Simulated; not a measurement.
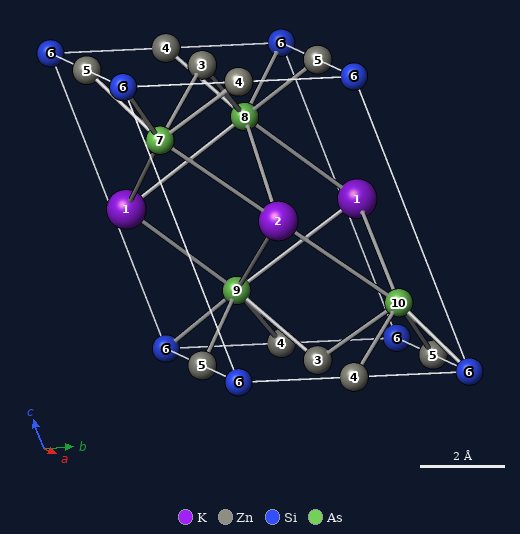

*The structure as given in the input (ball-and-stick view of the cell of the calculation, seen at an oblique angle; atoms are numbered from 1 in the order of the input). An atom can appear more than once, as a periodic image.*

**Single-point calculation of K2Zn3SiAs4**

- system: K2Zn3SiAs4 (C222, 10 atoms in the cell)
- method: DFT r2SCAN, scalar-relativistic, plane waves, PAW, no spin polarisation

The structure derives from a Materials Project entry. Figures and captions count atoms from 1; the log counts them from 0 in places.

Input:
```yaml
crystal:
  lattice:
    - [0.0, 0.0, 5.776483]
    - [-5.782748, 0.0, 0.0]
    - [2.891374, -7.257489, 0.0]
  atoms:
    - { symbol: K, position: [0.248531, 0.0, 0.5] }
    - { symbol: K, position: [0.751469, 0.5, 0.5] }
    - { symbol: Zn, position: [0.5, 0.5, 0.0] }
    - { symbol: Zn, position: [0.0, 0.5, 0.0] }
    - { symbol: Zn, position: [0.5, 0.0, 0.0] }
    - { symbol: Si, position: [0.0, 0.0, 0.0] }
    - { symbol: As, position: [0.766896, 0.127173, 0.788704] }
    - { symbol: As, position: [0.233104, 0.661531, 0.788704] }
    - { symbol: As, position: [0.233104, 0.338469, 0.211296] }
    - { symbol: As, position: [0.766896, 0.872827, 0.211296] }
basis:
  ecutwfc: 500
  fft_grid_basis: typed
kpoints:
  mp_grid: { grid: [6, 6, 6] }
hamiltonian:
  xc: r2scan
  pseudopotentials: { kind: paw }
scf:
  occupations: { method: gaussian, width: 0.05 }
  n_extra_bands: 10
output:
  forces: true
  stress: false
  eigenvalues: true
  bader: false
  write_density: false
  volumetric_format: npy
  band_densities:
    - { e_range: [-0.86, -0.25] }
    - { e_range: [0.25, 0.86] }
    - { e_range: [-5.68, -3.86] }
    - { e_range: [-3.86, -2.06] }
    - { e_range: [-5.69, -0.23] }
    - { e_range: [-6.45, -6.1] }
    - { e_range: [-8.28, -7.08] }
  dos:
    e_range: [-30, 8]
    de: 0.02
    method: { smearing: { sigma: 0.03, scheme: gaussian } }
    projected: { site_lists: { As: [As], K: [K], Si: [Si], Zn: [Zn] } }
checkpoint:
  read: start.run
  write: ck
  compress: false
  write_wavefunctions: false
  write_every: 100000
```

Run on 2 threads of Arm Neoverse N1, 98 GiB of memory available, shared host.

Run as:
```bash
dft run input.yaml --threads 2 --pin off --max-ram 4096MiB --backend cpu --events-out ev --progress --plain --runs-dir out
```

Output:
```
scf.n_extra_bands = 10 over 59 filled bands (N_el = 118.0): the run solves 69 bands
Engine: dft, aarch64-unknown-linux-gnu
Pseudopotentials: kind: paw
Pseudopotential: K, paw, valence charge 9, recommended cutoff 500 eV (meta_gga), K.paw
Pseudopotential: Zn, paw, valence charge 12, recommended cutoff 500 eV (meta_gga), Zn.paw
Pseudopotential: Si, paw, valence charge 4, recommended cutoff 500 eV (meta_gga), Si.paw
Pseudopotential: As, paw, valence charge 15, recommended cutoff 500 eV (meta_gga), As.paw
Functional definition: r2SCAN
  parameter k0 = 0.174
  parameter k1 = 0.065
  parameter a1 = 4.9479
  exchange = r2scan_x(k0 = k0, k1 = k1, a1 = a1)
  correlation = r2scan_c
Crystal: 10 atoms, lattice volume = 242.429 Å³
Basis set: ecut = 500 eV, 6201 PW (Γ), exchange–correlation on 180×180×240 points (64 copies of the dense FFT grid, shifted against one another)
Bands: 69, of which v1, the nominal top of the filled ones, is band 59 counted from 1 (58 counted from 0)
Symmetry: 4 space group operations
Space group: C222 (ITA 21), of the structure as read, at distance tolerance 6.2e-5 Å
k-points: 52 of 216 (time reversal used)
Non-local potential: K, projectors of the file, l = 0: 3, l = 1: 2, l = 2: 2
Non-local potential: Zn, projectors of the file, l = 0: 2, l = 1: 2, l = 2: 3, l = 3: 1
Non-local potential: Si, projectors of the file, l = 0: 2, l = 1: 2, l = 2: 2
Non-local potential: As, projectors of the file, l = 0: 2, l = 1: 2, l = 2: 3, l = 3: 1
PAW form: soft (Blöchl's): semilocal exchange-correlation on the pseudo side does not see the compensation charge
PAW frozen core: K, regenerated for the run's functional (the file was generated under x = pbe(κ = 0.804, μ = 0.2195149727645171), c = pbe(β = 0.06672455060314922))
PAW frozen core: Zn, regenerated for the run's functional (the file was generated under x = pbe(κ = 0.804, μ = 0.2195149727645171), c = pbe(β = 0.06672455060314922))
PAW frozen core: Si, regenerated for the run's functional (the file was generated under x = pbe(κ = 0.804, μ = 0.2195149727645171), c = pbe(β = 0.06672455060314922))
PAW frozen core: As, regenerated for the run's functional (the file was generated under x = pbe(κ = 0.804, μ = 0.2195149727645171), c = pbe(β = 0.06672455060314922))
PAW one-centre angular grid: K, 302 points (default); XC on 160 Gauss nodes
PAW one-centre angular grid: Zn, 590 points (default); XC on 261 of its mesh's 2673 points in the sphere
PAW one-centre angular grid: Si, 302 points (default); XC on 160 Gauss nodes
PAW one-centre angular grid: As, 590 points (default); XC on 160 Gauss nodes
Initial density: read from a saved state, or passed on in memory by an earlier SCF of this step, an earlier step, the calling program or the single point that the run made first
Stability of the state it starts from, as read at its close in the unpolarized treatment: not read negative (Ritz values of 1 − χ₀K, real part plus size of imaginary part, from 0.98 to 1.2, by its mixing steps under the symmetry group of the SCF that read it)
Initial wavefunctions: pseudopotential atomic-orbital guess
Functional: x = r2scan, c = r2scan; τ floored in thin density (d = 2e-4 eV/Å³)
iter 1 solved again at ethr=1.73e-7 eV; its pass at ethr=3.10e-3 eV (dr2=2.04e-4 eV) is discarded
SCF iter   1: F=—  HF=-33163.747289 eV  |F-HF|=—  |Δ(HF+E_count)|=         —  Δρ=5.74e-6  dr2=8.65e-8  dr2_τ=1.80e-9  ethr=1.73e-7  ⟨swp⟩=3.2  Hψ=23368  notcnv=0
eigensolver tolerance schedule: the retry pair's looser diagonalisation over-reported the residual by 2358.61 of it (diagonalisation noise at 0.15 of the residual, at the tolerance the schedule requests for it); recorded, not acted on — ethr = c·dr2/N_el stays at c = 1.0e-1
preconditioner: auto → Resta (q_TF=auto, 2.420 Å⁻¹)  ε∞=4.5  [insulator: Δε(μ)=0.519 eV  Ē_g=10.943 eV  σ=0.050 eV  W_gap=1.00  n_scr=50 (ndim 8)  ℏωp=20.5 eV  f_vac=0.067  D(μ)=0.00/eV (n_scr^D=0)  ε∞_Penn≈4.5]
SCF iter   2: F=—  HF=-33163.747285 eV  |F-HF|=—  |Δ(HF+E_count)|=   3.61e-6  Δρ=3.05e-6  dr2=3.16e-8  dr2_τ=4.58e-10  ethr=7.33e-11  ⟨swp⟩=8.2  Hψ=16223  notcnv=0
SCF iter   3: F=-33163.747285 eV  HF=-33163.747285 eV  |F-HF|=1.27e-8  |Δ(HF+E_count)|=   2.95e-8  Δρ=2.78e-6  dr2=1.56e-8  dr2_τ=1.73e-10  ethr=2.68e-11  ⟨swp⟩=2.0  Hψ=11556  notcnv=0
SCF 1 converged in 3 iterations: F = -33163.747285 eV  dr2 = 1.56e-8
  greatest PAW one-centre occupation: 0.999 electrons in one spin orbital (limit 2), on the As atom at site 6 (counted from 0), in its partial waves of l = 2
SCF converged after 3 iterations
Free energy (F): -33163.747285 eV
Harris-Foulkes:  -33163.747285 eV  (|F-HF|=1.27e-8)
Internal energy: -33163.747285 eV  (E = F + TS)
E sigma→0 (E₀):  -33163.747285 eV
Fermi energy:    7.122326 eV
--- Per-component energies (eV) ---
  E_band       = -1283.033789
  E_kinetic    = 1351.228054
  E_local      = -16214.499410  (includes V_loc(G=0)·N_el)
  E_nonlocal   = -780.838999
  E_hartree    = 7815.589747
  E_xc         = -988.115887
  E_vxc        = -921.385114  (∫ρ·V_xc dr)
  E_paw        = -15033.595343  (= ΣΔE_a)
  E_vpaw       = -399.975828  (= ΣTr[D̂ρ^β])
  E_aug_tail   = -0.000174  (compensation charges beyond the density's cutoff)
  E_vtau       = 51.264137  (kinetic-family band-sum trace: ∫τ·v_τ [+ j·A + Jᵃ·Aᵃ] dr)
  E_ewald      = -9306.668983
  E_core_change = -6.846290  (= ΣΔE_core)
  E_smearing   = -0.000000  (= −TS)
  E_closure    = -0.000000  (closes the sum)
  Σ components = -33163.747285   (vs F -33163.747285, Δ=0.00e0)
--- Forces (eV/Å), atoms counted from 1 ---
  atom   1  K      0.00000000     0.00000000     0.02592337
  atom   2  K      0.00000000     0.00000000    -0.02592337
  atom   3  Zn     0.00000000     0.00000000     0.00000000
  atom   4  Zn     0.00000000     0.00000000     0.00000000
  atom   5  Zn     0.00000000     0.00000000     0.00000000
  atom   6  Si     0.00000000     0.00000000     0.00000000
  atom   7  As     0.01078527    -0.38831850     0.01337038
  atom   8  As    -0.01078527    -0.38831850    -0.01337038
  atom   9  As     0.01078527     0.38831850    -0.01337038
  atom  10  As    -0.01078527     0.38831850     0.01337038
  max |Σ_I F_I| component: 0.00e0 eV/Å
--- Band table (eV; the first three rows and the last of 52) ---
  k-point 0: bands = ["-28.5799", "-28.5786", "-28.5779", "-28.5779", "-28.5606", "-28.5600", "-28.5591", "-28.5589", "-28.5481", "-28.5481", "-28.5481", "-28.5473", "-28.5135", "-28.5132", "-28.5131", "-28.5128", "-28.5087", "-28.5085", "-28.5076", "-28.5074", "-25.0905", "-25.0742", "-7.8879", "-7.8868", "-7.8425", "-7.7876", "-7.7627", "-7.7539", "-5.9528", "-3.9944", "-3.8450", "-3.7744", "-1.1302", "-0.6530", "-0.5434", "-0.4471", "-0.4317", "-0.4312", "-0.2368", "-0.1904", "-0.1821", "-0.1738", "-0.1211", "-0.0685", "-0.0482", "-0.0390", "-0.0324", "0.7956", "2.0451", "2.3009", "3.2729", "3.4534", "3.6372", "4.4991", "4.8183", "5.0525", "6.5360", "6.8050", "6.8543", "7.3804", "8.9310", "8.9315", "9.2195", "9.2723", "10.1902", "10.3219", "10.4547", "11.7221", "11.9570"]
  k-point 1: bands = ["-28.5799", "-28.5786", "-28.5779", "-28.5779", "-28.5605", "-28.5600", "-28.5591", "-28.5589", "-28.5481", "-28.5481", "-28.5481", "-28.5473", "-28.5135", "-28.5132", "-28.5131", "-28.5128", "-28.5087", "-28.5085", "-28.5076", "-28.5074", "-25.0905", "-25.0742", "-7.8881", "-7.8867", "-7.8476", "-7.7876", "-7.7627", "-7.7539", "-5.9280", "-4.0342", "-3.8451", "-3.7742", "-1.1196", "-0.6530", "-0.5380", "-0.4545", "-0.4323", "-0.4309", "-0.2368", "-0.1904", "-0.1811", "-0.1747", "-0.1208", "-0.0700", "-0.0482", "-0.0391", "-0.0325", "0.8117", "2.0452", "2.4011", "3.2794", "3.4451", "3.6314", "4.4991", "4.8208", "5.0477", "6.1236", "6.8179", "6.8481", "7.4418", "8.8452", "9.2365", "9.3472", "9.3705", "10.0348", "10.1794", "10.5586", "11.8286", "11.9190"]
  k-point 2: bands = ["-28.5799", "-28.5786", "-28.5779", "-28.5779", "-28.5605", "-28.5601", "-28.5591", "-28.5589", "-28.5481", "-28.5481", "-28.5481", "-28.5473", "-28.5135", "-28.5132", "-28.5131", "-28.5128", "-28.5087", "-28.5085", "-28.5076", "-28.5074", "-25.0905", "-25.0742", "-7.8883", "-7.8863", "-7.8576", "-7.7875", "-7.7627", "-7.7540", "-5.8762", "-4.1149", "-3.8455", "-3.7736", "-1.0998", "-0.6529", "-0.5235", "-0.4729", "-0.4332", "-0.4307", "-0.2368", "-0.1904", "-0.1794", "-0.1764", "-0.1203", "-0.0728", "-0.0481", "-0.0407", "-0.0309", "0.8408", "2.0453", "2.6541", "3.2807", "3.4116", "3.6326", "4.4992", "4.8227", "5.0487", "5.4809", "6.8200", "6.8516", "7.4648", "8.7066", "9.2684", "9.3766", "10.0335", "10.0378", "10.1790", "10.8045", "11.7970", "11.8883"]
  k-point 51: bands = ["-28.5795", "-28.5786", "-28.5781", "-28.5781", "-28.5604", "-28.5601", "-28.5591", "-28.5590", "-28.5481", "-28.5481", "-28.5480", "-28.5475", "-28.5133", "-28.5133", "-28.5131", "-28.5129", "-28.5084", "-28.5084", "-28.5078", "-28.5075", "-25.0821", "-25.0821", "-7.9322", "-7.9307", "-7.8043", "-7.8030", "-7.7457", "-7.7457", "-5.2242", "-4.2598", "-4.2573", "-4.1386", "-0.6532", "-0.4304", "-0.4269", "-0.4010", "-0.3201", "-0.2817", "-0.2814", "-0.2792", "-0.2780", "-0.2699", "-0.2545", "-0.2523", "-0.1388", "-0.1381", "-0.1106", "0.7461", "1.4655", "1.7860", "1.8058", "4.7265", "4.9119", "5.2185", "5.3273", "5.9376", "6.0287", "6.0614", "6.8052", "8.1433", "8.8254", "9.4932", "9.7083", "10.1665", "10.3728", "10.9440", "11.3294", "11.9510", "12.0847"]
--- Band densities, each state counted as filled ---
  window                                       electrons  max residual (eV)  cut levels
  e_range: [-0.86, -0.25]                       2.333333             2.3e-6           0
  e_range: [0.25, 0.86]                         0.222222             1.9e-4           0
  e_range: [-5.68, -3.86]                       6.287037             2.2e-6           0
  e_range: [-3.86, -2.06]                       7.305556             2.3e-6           0
  e_range: [-5.69, -0.23]                      22.000000             2.3e-6           0
  e_range: [-6.45, -6.1]                        2.000000             2.3e-6           0
  e_range: [-8.28, -7.08]                      30.000000             2.3e-6           0
```

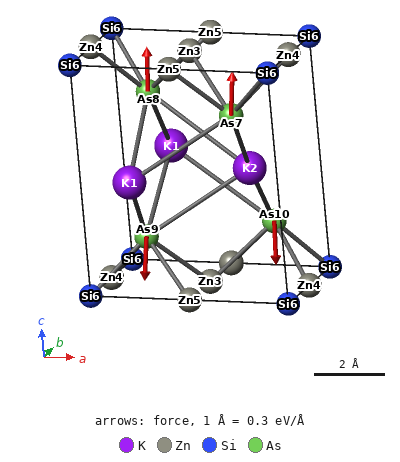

*Forces on the atoms as red arrows (ball-and-stick view of the cell of the calculation, seen slightly off an axis; atoms are numbered from 1 in the order of the input); the smallest are left out.*

The largest act on all 4 As atoms (0.39 eV/Å). The geometry is not a stationary point of this energy.

Key numbers:

```json
{"quantity": "outcome", "value": "converged"}
{"quantity": "space group (tolerance 0.01 Å)", "value": "C222 (21)"}
{"quantity": "electrons treated", "value": "118"}
{"quantity": "free energy", "value": "−33163.7473 eV"}
{"quantity": "Fermi energy", "value": "7.122 eV"}
{"quantity": "gap on the k-point mesh", "value": "0.52 eV"}
{"quantity": "largest force (length of the vector)", "value": "0.389 eV/Å"}
{"quantity": "wall time", "value": "2.6 min (CPU time 5 min)"}
{"quantity": "peak memory", "value": "1.4 GiB"}
```
